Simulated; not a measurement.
# Thermal expansion of GaAs

GaAs, cubic, space group F4̄3m (No. 216), with a = 5.676 Å. Computed with PBE+D3(BJ) phonons from the program in the quasi-harmonic approximation.

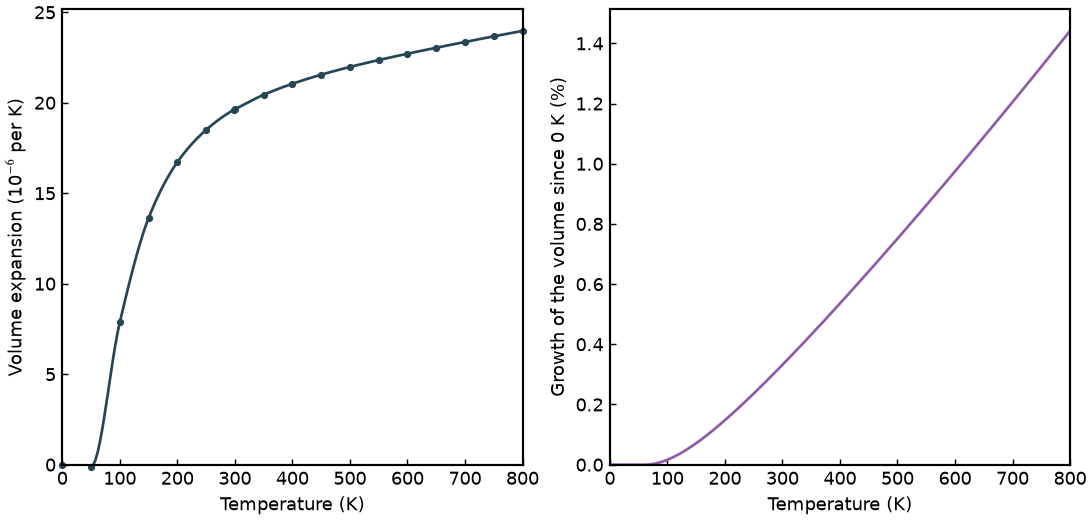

At 300 K the volume grows by 19.6 × 10⁻⁶ per kelvin, which is 6.5 × 10⁻⁶ for a length. From 0 to 800 K the volume grows by 1.44 % in all. These are quasi-harmonic values: phonons at several volumes, no other anharmonic effects.

The run (DFPT phonons and thermal expansion, PBE+D3(BJ), GaAs, 2 atoms, k-mesh 12×12×12, cutoff 487.2 eV, q-mesh 4×4×4) took 37 min on 4 threads of Arm Neoverse V1, shared host.
